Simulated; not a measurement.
CuSi32: single-point calculation

System: CuSi32 (defect cell, 33 atoms in the cell).
Method: DFT PBE, scalar-relativistic, plane waves, PAW, spin-polarised.

The structure derives from a Materials Project entry. Figures and captions count atoms from 1; the log counts them from 0 in places.

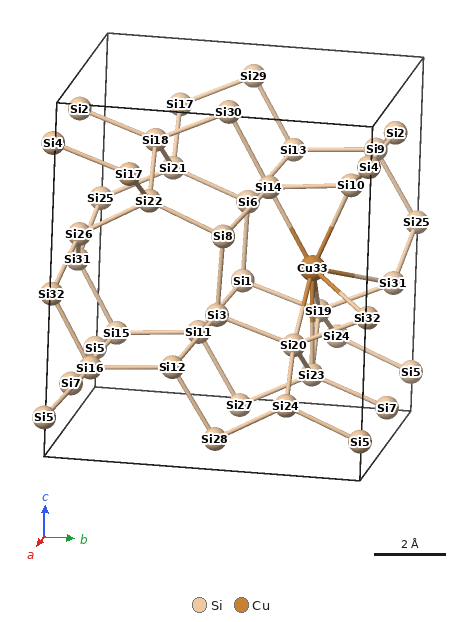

The structure (ball-and-stick view of the cell of the calculation, seen slightly off an axis; atoms are numbered from 1 in the order of the input). An atom can appear more than once, as a periodic image.

### Results in brief

- outcome: converged
- electrons treated: 147
- free energy: −26966.9581 eV
- Fermi energy: 6.607 eV
- gap on the k-point mesh: none (metallic)
- net moment of the cell: 0.00 μB
- integrated absolute moment: 0.00 μB
- largest force (length of the vector): 0.045 eV/Å
- hardware: 4 threads of Arm Neoverse V1, 24 GiB of memory available, shared host
- wall time: 67 s (CPU time 4.3 min)
- peak memory: 2 GiB

### Remarks

The k-point mesh is coarse for a cell of this size, so the results may not be converged.

### The input
```yaml
crystal:
  lattice:
    - [-1.0e-06, -7.691861, 0.0]
    - [6.1674, 1.922965, 6.288814]
    - [-7.661131, 1.922965, 6.288814]
  atoms:
    - { symbol: Si, position: [0.2134100721, 0.4869927464, 0.3759927534] }
    - { symbol: Si, position: [0.4632903828, 0.9911869429, 0.8774193301] }
    - { symbol: Si, position: [0.7141581666, 0.4863618114, 0.3773134917] }
    - { symbol: Si, position: [0.9650085495, 0.9878992122, 0.8786943309] }
    - { symbol: Si, position: [0.0283975664, 0.0002799505, 0.1164893726] }
    - { symbol: Si, position: [0.2767593958, 0.5043270475, 0.6125286032] }
    - { symbol: Si, position: [0.5286792195, 0.0049997967, 0.1142812508] }
    - { symbol: Si, position: [0.7824980571, 0.5073985936, 0.6141147502] }
    - { symbol: Si, position: [0.1598696524, 0.8838728347, 0.7630290485] }
    - { symbol: Si, position: [0.6594833076, 0.8870592878, 0.7601489072] }
    - { symbol: Si, position: [0.4107966528, 0.3836976055, 0.2624956369] }
    - { symbol: Si, position: [0.9078879228, 0.3815016619, 0.2609721804] }
    - { symbol: Si, position: [0.0863283787, 0.6133519569, 0.7295124002] }
    - { symbol: Si, position: [0.5818193702, 0.6159619373, 0.7207788079] }
    - { symbol: Si, position: [0.3326518394, 0.1129518627, 0.2262207313] }
    - { symbol: Si, position: [0.8338933276, 0.1110207687, 0.2267101802] }
    - { symbol: Si, position: [0.0148670428, 0.2397959557, 0.8179385056] }
    - { symbol: Si, position: [0.5113461785, 0.2420972189, 0.8157162521] }
    - { symbol: Si, position: [0.2687793981, 0.7392424232, 0.319316047] }
    - { symbol: Si, position: [0.7546267171, 0.7379523085, 0.3171203831] }
    - { symbol: Si, position: [0.2329705486, 0.2578681991, 0.6831416462] }
    - { symbol: Si, position: [0.7389225202, 0.2638825605, 0.6898784784] }
    - { symbol: Si, position: [0.4817500216, 0.7571634028, 0.1815855227] }
    - { symbol: Si, position: [0.986027826, 0.7565743314, 0.1925092923] }
    - { symbol: Si, position: [0.1438179885, 0.0195678231, 0.5633912145] }
    - { symbol: Si, position: [0.6472867519, 0.0325746083, 0.5619590122] }
    - { symbol: Si, position: [0.3964384408, 0.5197751888, 0.0624577874] }
    - { symbol: Si, position: [0.8947365641, 0.5219744742, 0.0648854552] }
    - { symbol: Si, position: [0.1026301856, 0.4818138262, 0.9323733542] }
    - { symbol: Si, position: [0.6039893834, 0.48409912, 0.9292639892] }
    - { symbol: Si, position: [0.3520959814, 0.9843535069, 0.4302718473] }
    - { symbol: Si, position: [0.8527310974, 0.9831655547, 0.4304240322] }
    - { symbol: Cu, position: [0.5668618677, 0.760593258, 0.499296619] }
magnetization:
  spin_polarized: true
basis:
  ecutwfc: 420
  fft_grid_basis: typed
kpoints:
  mp_grid: { grid: [2, 2, 1] }
hamiltonian:
  xc: pbe
  pseudopotentials: { kind: paw }
scf:
  occupations: { method: gaussian, width: 0.05 }
  n_extra_bands: 13
output:
  forces: true
  stress: false
  eigenvalues: true
  bader: false
  write_density: false
  volumetric_format: npy
  populations: true
  band_densities:
    - { e_range: [-0.25, 0.25] }
    - { e_range: [-1.2, 0.0] }
    - { e_range: [0.0, 1.2] }
  dos:
    e_range: [-30, 8]
    de: 0.02
    method: { smearing: { sigma: 0.03, scheme: gaussian } }
    projected: { site_lists: { Cu: [Cu], Si: [Si] } }
checkpoint:
  read: start.run
  write: ck
  compress: false
  write_wavefunctions: false
  write_every: 100000
```

Launched with:
```bash
dft run input.yaml --threads 4 --pin off --max-ram 10240MiB --backend cpu --events-out ev --progress --plain --runs-dir out
```

### What the program printed
```
Warning: checkpoint.read: spin seed differs: saved 5fd38890711d…, current d17f59e721c1…; the loaded state replaces the seed-built initial guess (but the starting_ns of a DFT+U solve that opens without the state's occupation matrices), so the run may converge into the producing seed's basin, or, where the symmetry group that follows from this deck's starting moments and starting_ns does not hold the saved magnetisation, lose that magnetisation at its first build. Where atoms have moved since the state was saved, this difference can also decide whether moments are moved with them. A self-consistent run of this deck without the state starts from its starting moments and, under a DFT+U term, its starting_ns
scf.n_extra_bands = 13 over 74 filled bands (N_el = 147.0): the run solves 87 bands
Engine: dft, aarch64-unknown-linux-gnu
Pseudopotentials: kind: paw
Pseudopotential: Si, paw, valence charge 4, recommended cutoff 420 eV (normal), Si.paw
Pseudopotential: Cu, paw, valence charge 19, recommended cutoff 420 eV (normal), Cu.paw
Functional definition: PBE
  parameter kappa = 0.804
  parameter beta = 0.06672455060314922
  exchange = pbe_x(kappa = kappa, mu = beta*pi^2/3)
  correlation = pbe_c(beta = beta)
Crystal: 33 atoms, lattice volume = 668.923 Å³
Basis set: ecut = 420 eV, 13067 PW (Γ), exchange–correlation on 108×128×144 points (8 copies of the dense FFT grid, shifted against one another)
Bands: 87, of which v1, the nominal top of the filled ones, is band 74 counted from 1 (73 counted from 0)
Symmetry: 1 space group operations
Space group: P1 (ITA 1), of the structure as read, at distance tolerance 8.7e-5 Å
k-points: 4
Non-local potential: Si, projectors of the file, l = 0: 2, l = 1: 2, l = 2: 2
Non-local potential: Cu, projectors of the file, l = 0: 3, l = 1: 2, l = 2: 3, l = 3: 1
PAW form: soft (Blöchl's): semilocal exchange-correlation on the pseudo side does not see the compensation charge
PAW one-centre angular grid: Si, 110 points (default); XC on 64 Gauss nodes
PAW one-centre angular grid: Cu, 590 points (default); XC on 64 Gauss nodes
Initial density: read from a saved state, or passed on in memory by an earlier SCF of this step, an earlier step, the calling program or the single point that the run made first
Stability of the state it starts from, as read at its close in the collinear treatment: not read negative (Ritz values of 1 − χ₀K, real part plus size of imaginary part, from 0.87 to 0.89, by its mixing steps under no symmetry); its run was given moments
Initial wavefunctions: pseudopotential atomic-orbital guess
Functional: x = pbe(κ = 0.804, μ = 0.2195149727645171), c = pbe(β = 0.06672455060314922)
iter 1 solved again at ethr=4.41e-7 eV; its pass at ethr=3.10e-3 eV (dr2=6.48e-4 eV) is discarded
SCF iter   1: F=—  HF=-26966.958189 eV  |F-HF|=—  |Δ(HF+E_count)|=         —  Δρ=6.14e-7 (↑6.14e-7 ↓5.54e-7)  dr2=1.05e-8  dr2_m=7.19e-11  M=0.000 μB ∫|m|=0.000 μB  β_m=0.30  ethr=4.41e-7  ⟨swp⟩=4.0  Hψ=5632  notcnv=0
eigensolver tolerance schedule: the retry pair's looser diagonalisation over-reported the residual by 61783.39 of it (diagonalisation noise at an unbounded share of the residual, at the tolerance the schedule requests for it); recorded, not acted on — ethr = c·dr2/N_el stays at c = 1.0e-1
preconditioner: auto → Resta (q_TF=auto, 2.119 Å⁻¹)  ε∞=7.4  [insulator: Δε(μ)=0.354 eV  Ē_g=6.683 eV  σ=0.050 eV  W_gap=1.00  n_scr=108 (ndim 8)  ℏωp=16.9 eV  f_vac=0.001  D(μ)=0.00/eV (n_scr^D=0)  ε∞_Penn≈7.4]
spin=Collinear: Resta preconditioning applied to the charge; magnetization (m = ρ↑ − ρ↓) channel mixes plain (no charge-response kernel on spin).
SCF iter   2: F=—  HF=-26966.958088 eV  |F-HF|=—  |Δ(HF+E_count)|=   1.01e-4  Δρ=3.06e-7 (↑3.06e-7 ↓2.75e-7)  dr2=4.75e-9  dr2_m=4.78e-11  M=0.000 μB ∫|m|=0.000 μB  β_m=0.38  ethr=7.13e-12  ⟨swp⟩=12.5  Hψ=3702  notcnv=0
SCF iter   3: F=-26966.958088 eV  HF=-26966.958088 eV  |F-HF|=2.16e-9  |Δ(HF+E_count)|=   1.54e-9  Δρ=2.46e-7 (↑2.46e-7 ↓2.13e-7)  dr2=2.45e-9  dr2_m=2.83e-11  M=0.000 μB ∫|m|=0.000 μB  ethr=3.23e-12  ⟨swp⟩=1.0  Hψ=1424  notcnv=0
SCF 1 converged in 3 iterations: F = -26966.958088 eV  dr2 = 2.45e-9
  greatest PAW one-centre occupation: 1.000 electrons in one spin orbital (limit 2), on the Cu atom at site 32 (counted from 0), in its partial waves of l = 0
NSCF: frozen V_eff on 2 k-points
SCF converged after 3 iterations
Magnetization: 0.0000 μB (73.5000 up, 73.5000 down)
Absolute magnetization: 0.0000 μB (∫|ρ↑−ρ↓|, with the PAW one-centre terms)
Spin contamination: 0.0000 ħ² per cell (⟨S²⟩ above its minimum at these occupations)
Per-site moments (μB) at R_I (Å): [(3.0453884797805306e-7, 0.963586113224139), (-5.911659053165618e-8, 0.9653371457780615), (2.6821337624104123e-7, 0.9645287586798795), (-2.2863565731162545e-8, 0.9692928514386617), (-2.8618275288208637e-9, 0.9639700108518889), (-6.386820571803379e-8, 0.963586113224139), (3.0008947737738933e-7, 0.9645491447865294), (-7.238057444160909e-8, 0.9629083138523691), (-1.0495948015536972e-8, 0.9786495412119277), (-3.412310680662375e-8, 0.983965642065647), (-1.2707011140331417e-7, 0.9760979372246469), (-6.994994223493313e-8, 0.9804212617036534), (-2.1116715508503394e-8, 0.9800052592652341), (-1.0025832724008322e-7, 0.9789757691107661), (-6.356503474339282e-8, 0.9792465513970833), (-7.950766476508222e-8, 0.9801502784998029), (8.215324339571655e-8, 0.9585611853383978), (1.0267042764053192e-7, 0.9575083361595335), (-7.868099706936027e-7, 0.9601557777188906), (-7.874523147575135e-7, 0.9576707926311933), (-5.487772479264341e-9, 0.9563623557030131), (9.972796104402279e-9, 0.9499340680415213), (-4.667231586345046e-7, 0.9524878394741265), (2.837252054325241e-7, 0.9593798769595546), (-1.0889810545572035e-7, 0.9563623557030131), (-2.0058376012116118e-7, 0.9499340680415213), (3.0370011187457934e-7, 0.9524878394741265), (-3.873773088807805e-8, 0.9593798769595546), (-7.069799322582992e-8, 0.958965115737958), (-2.1617433466433532e-8, 0.9575083361595335), (2.735796635491162e-7, 0.9633348360669813), (2.5579947883772746e-7, 0.9608652740378995), (-4.2995366308803855e-7, 0.9988332425016598)]
Free energy (F): -26966.958088 eV
Harris-Foulkes:  -26966.958088 eV  (|F-HF|=2.16e-9)
Internal energy: -26966.958088 eV  (E = F + TS)
E sigma→0 (E₀):  -26966.958088 eV
Entropy (-TS):   -0.000000 eV (-0.000 meV/atom)
Fermi energy:    6.607470 eV
--- Per-component energies (eV) ---
  E_band       = -417.519172
  E_kinetic    = 1594.855672
  E_local      = -8954.779745  (includes V_loc(G=0)·N_el)
  E_nonlocal   = 1225.777421
  E_hartree    = 3934.462561
  E_xc         = -1854.781365
  E_vxc        = -1610.346684  (∫ρ·V_xc dr)
  E_paw        = -18077.745846  (= ΣΔE_a)
  E_vpaw       = -541.950156  (= ΣTr[D̂ρ^β])
  E_aug_tail   = 0.000485  (compensation charges beyond the density's cutoff)
  E_ewald      = -4834.747271
  E_smearing   = -0.000000  (= −TS)
  E_closure    = -0.000000  (closes the sum)
  Σ components = -26966.958088   (vs F -26966.958088, Δ=0.00e0)
--- Forces (eV/Å), atoms counted from 1 ---
  atom   1  Si    -0.00592250     0.00929680     0.01248906
  atom   2  Si     0.00305371    -0.02599925     0.00034016
  atom   3  Si     0.00683697    -0.00493832     0.01107206
  atom   4  Si    -0.01103716     0.02593355     0.00492726
  atom   5  Si     0.01556244    -0.00407585    -0.01852058
  atom   6  Si    -0.00112522     0.01299968    -0.00229633
  atom   7  Si     0.00335289     0.00223362    -0.00840614
  atom   8  Si    -0.00292995    -0.01453179    -0.01220734
  atom   9  Si    -0.01389507    -0.00494624    -0.01656355
  atom  10  Si    -0.01607424     0.01099965     0.01886824
  atom  11  Si     0.00164329    -0.00651533    -0.01161894
  atom  12  Si     0.01046998     0.00497611     0.02133482
  atom  13  Si    -0.00200439     0.00101657     0.00775760
  atom  14  Si    -0.02084717     0.01020952     0.03800688
  atom  15  Si     0.00013111     0.00486171     0.00053262
  atom  16  Si     0.00390595    -0.00513535    -0.00350152
  atom  17  Si     0.00143393     0.00089072     0.00101387
  atom  18  Si     0.00834692    -0.00585829    -0.00533785
  atom  19  Si     0.00625459     0.02656967    -0.01938577
  atom  20  Si     0.00196950    -0.04053035     0.00008754
  atom  21  Si     0.00995869    -0.00190699     0.01221459
  atom  22  Si    -0.00214319    -0.00418243    -0.01401001
  atom  23  Si     0.01201228    -0.00477570    -0.01073966
  atom  24  Si    -0.03359770     0.00114772     0.01856820
  atom  25  Si    -0.01221851    -0.00188907    -0.02439207
  atom  26  Si    -0.00214439    -0.01460458    -0.00185345
  atom  27  Si     0.00484377     0.00829362     0.03428521
  atom  28  Si     0.01212297     0.00360763     0.00118210
  atom  29  Si     0.00871954    -0.00449505    -0.00747969
  atom  30  Si    -0.03708600    -0.00221868    -0.00524239
  atom  31  Si     0.02680518     0.00741761     0.00231503
  atom  32  Si     0.01670765     0.00653299    -0.01670676
  atom  33  Cu     0.00688898     0.00961784    -0.00673123
  max |Σ_I F_I| component: 5.16e-6 eV/Å
--- Band table (eV; the first three rows and the last of 8) ---
  k-point 0 ↑: bands = ["-106.2687", "-63.7114", "-63.6625", "-63.6078", "-5.9023", "-5.0616", "-4.6830", "-4.0195", "-3.7499", "-3.7046", "-3.6474", "-3.4273", "-3.4088", "-3.3768", "-3.3385", "-2.9584", "-2.8863", "-2.8683", "-1.9702", "-1.9555", "-1.4461", "-1.3897", "-1.0605", "-0.5676", "-0.5057", "-0.4502", "-0.3366", "-0.2903", "0.1738", "0.2092", "0.4933", "0.8518", "0.9159", "1.5468", "1.6784", "1.9182", "1.9877", "2.1056", "2.4641", "2.5466", "2.5979", "2.6963", "2.7642", "2.8195", "2.9292", "3.0467", "3.1589", "3.2779", "3.3399", "3.4110", "3.4572", "3.5370", "3.6336", "3.7040", "3.7393", "3.8294", "3.8545", "3.9272", "4.0746", "4.1290", "4.2883", "4.3883", "4.4191", "4.7332", "4.7741", "4.8703", "5.1891", "5.2485", "5.5058", "5.5943", "5.6369", "5.9722", "6.0857", "6.4302", "6.7844", "6.9595", "7.0352", "7.3557", "7.5521", "7.6635", "7.7423", "7.8404", "7.8897", "8.1318", "8.2360", "8.2869", "8.5053"]
  k-point 1 ↑: bands = ["-106.2687", "-63.7114", "-63.6625", "-63.6078", "-5.5745", "-5.4812", "-4.5470", "-4.4839", "-3.8510", "-3.7073", "-3.6862", "-3.6550", "-3.5942", "-3.1622", "-3.0576", "-2.5694", "-2.3726", "-2.3360", "-2.3274", "-2.0100", "-1.5601", "-0.8757", "-0.7450", "-0.7183", "-0.6605", "-0.5954", "-0.3598", "-0.1815", "-0.1409", "-0.0494", "0.0087", "0.2707", "0.9271", "1.0914", "1.4836", "1.6819", "1.8993", "2.2422", "2.3928", "2.4280", "2.6728", "2.7530", "2.8639", "3.0092", "3.0458", "3.0968", "3.2944", "3.3066", "3.3711", "3.4647", "3.5858", "3.6158", "3.7280", "3.7869", "3.9440", "4.1065", "4.2767", "4.3880", "4.4111", "4.4670", "4.4734", "4.5568", "4.6634", "4.7468", "4.9047", "5.0791", "5.1264", "5.2450", "5.3076", "5.3660", "5.3814", "5.4124", "5.4704", "6.4118", "6.9308", "7.0651", "7.2651", "7.3650", "7.5215", "7.5865", "7.6812", "7.7315", "7.8859", "7.9341", "7.9770", "8.0403", "8.1713"]
  k-point 2 ↑: bands = ["-106.2687", "-63.7114", "-63.6625", "-63.6078", "-5.3761", "-5.2507", "-4.6486", "-4.6154", "-4.1935", "-4.1643", "-3.5111", "-3.3958", "-3.2352", "-3.2004", "-3.1173", "-3.0241", "-2.8416", "-2.7105", "-2.2573", "-2.2236", "-1.4556", "-1.4456", "-0.6591", "-0.5898", "-0.5675", "-0.5409", "0.3849", "0.4489", "0.9405", "1.0194", "1.0364", "1.3256", "1.4442", "1.5605", "1.6370", "1.7152", "2.0736", "2.1422", "2.2051", "2.2368", "2.3041", "2.3252", "2.5975", "2.7627", "2.8106", "2.8853", "2.9220", "3.0695", "3.1260", "3.1480", "3.2433", "3.3086", "3.4239", "3.4505", "3.4726", "3.5579", "3.6706", "3.6839", "3.7708", "3.8543", "3.9387", "3.9999", "4.1864", "4.2582", "4.4319", "4.4485", "4.5860", "4.7715", "4.8481", "4.9276", "5.0019", "5.5698", "5.5931", "6.9098", "7.5547", "7.7799", "8.0536", "8.0727", "8.2212", "8.2567", "8.4204", "8.4825", "8.5090", "8.6803", "8.7413", "8.9091", "9.0192"]
  k-point 3 ↓: bands = ["-106.2687", "-63.7114", "-63.6625", "-63.6078", "-5.2121", "-5.0922", "-4.7713", "-4.7284", "-4.2563", "-4.1954", "-3.9322", "-3.9142", "-3.4085", "-3.3359", "-2.9769", "-2.9216", "-2.2450", "-2.1774", "-1.6659", "-1.6278", "-1.4099", "-1.3847", "-0.7583", "-0.6701", "-0.6287", "-0.5953", "-0.2651", "-0.2259", "0.8692", "1.0538", "1.1200", "1.1704", "1.2772", "1.2872", "1.3592", "1.5240", "1.7162", "1.8454", "2.0556", "2.2200", "2.4340", "2.4472", "2.5667", "2.6092", "2.7917", "2.8291", "2.9443", "3.0168", "3.0585", "3.1226", "3.2575", "3.3197", "3.5414", "3.5580", "3.6003", "3.7331", "3.8094", "4.1565", "4.2133", "4.2578", "4.2850", "4.3388", "4.4256", "4.4644", "4.5064", "4.7746", "4.8203", "4.8641", "4.9656", "5.0014", "5.1200", "5.2349", "5.2939", "6.9463", "7.5737", "7.8557", "7.8769", "7.9809", "8.1592", "8.2314", "8.2955", "8.4282", "8.5807", "8.6172", "8.6572", "8.7692", "8.9220"]
--- Löwdin populations: 33 sites ---
  site symbol       q [e]    m [muB]
     0     Si      3.9756     0.0000
     1     Si      3.9559    -0.0000
     2     Si      3.9634     0.0000
     3     Si      3.9658    -0.0000
     4     Si      3.9615    -0.0000
     5     Si      3.9655    -0.0000
     6     Si      3.9592     0.0000
     7     Si      3.9767    -0.0000
     8     Si      3.9469     0.0000
     9     Si      3.9761     0.0000
    10     Si      3.9433    -0.0000
    11     Si      3.9661    -0.0000
    12     Si      3.9438    -0.0000
    13     Si      4.0330     0.0000
    14     Si      3.9407    -0.0000
    15     Si      3.9400    -0.0000
    16     Si      3.9836     0.0000
    17     Si      3.9865     0.0000
    18     Si      4.0700    -0.0000
    19     Si      4.0741    -0.0000
    20     Si      3.9737    -0.0000
    21     Si      3.9591     0.0000
    22     Si      3.9757    -0.0000
    23     Si      3.9760     0.0000
    24     Si      3.9553    -0.0000
    25     Si      4.0383    -0.0000
    26     Si      3.9544     0.0000
    27     Si      3.9527    -0.0000
    28     Si      3.9482    -0.0000
    29     Si      3.9403    -0.0000
    30     Si      3.9700     0.0000
    31     Si      3.9727     0.0000
    32     Cu     18.4183     0.0000
  spilling = 0.009778 (of n_electrons = 147.000000)
--- Band densities, each state counted as filled ---
  window                                       electrons  max residual (eV)  cut levels
  e_range: [-0.25, 0.25]             0.750000 + 0.750000             7.9e-5           0
  e_range: [-1.2, 0]                 2.750000 + 2.750000             3.5e-6           0
  e_range: [0, 1.2]                  5.000000 + 5.000000             9.0e-5           0
```

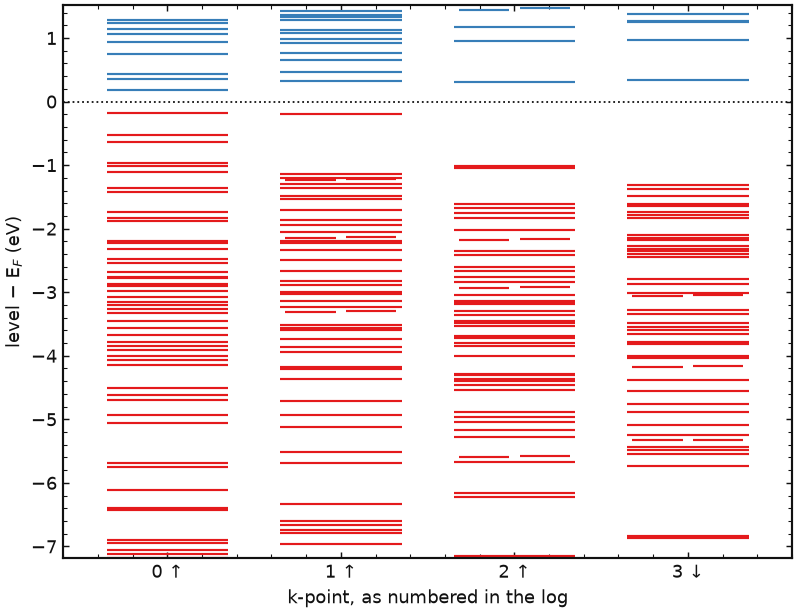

Kohn–Sham levels near the Fermi level (dotted) at the few k-points that the log prints; levels within 0.02 eV of each other stand side by side. The system is metallic on the full mesh.
